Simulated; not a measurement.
# CoCu₂SnS₄: crystal structure

CoCu₂SnS₄ in the tetragonal space group I4̄2m; a = 5.341 Å and c = 10.446 Å. This is the relaxed structure, by PBEsol.

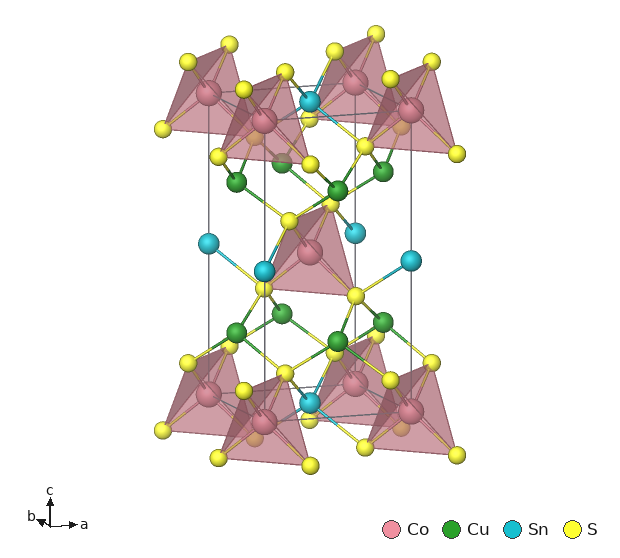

The Co atoms sit inside the shaded polyhedra. The frame is the conventional cell. Atoms beyond the cell are drawn where they complete the neighbours of those inside.

Each Co has four S neighbours, 2.20 Å away, at the corners of a distorted tetrahedron. Around each Cu lie four S, at the corners of a tetrahedron, 2.26 Å away. Each Sn has four S neighbours, 2.48 Å away, at the corners of a tetrahedron. No two CoS₄ tetrahedra have an atom in common. The CuS₄ tetrahedra share corners with one another. Each S is bound to one Co, two Cu and one Sn. Taken together, the bonds run through the whole crystal in three dimensions.

With 2 formula units in a cell of 298.0 Å³ the density is 4.82 g/cm³.

The run (cell relaxation, PBEsol, spin-polarised, CoCu2SnS4, 8 atoms, k-mesh 8×8×8, cutoff 420 eV) took 2.4 min on 8 threads of Arm Neoverse V1, shared host.
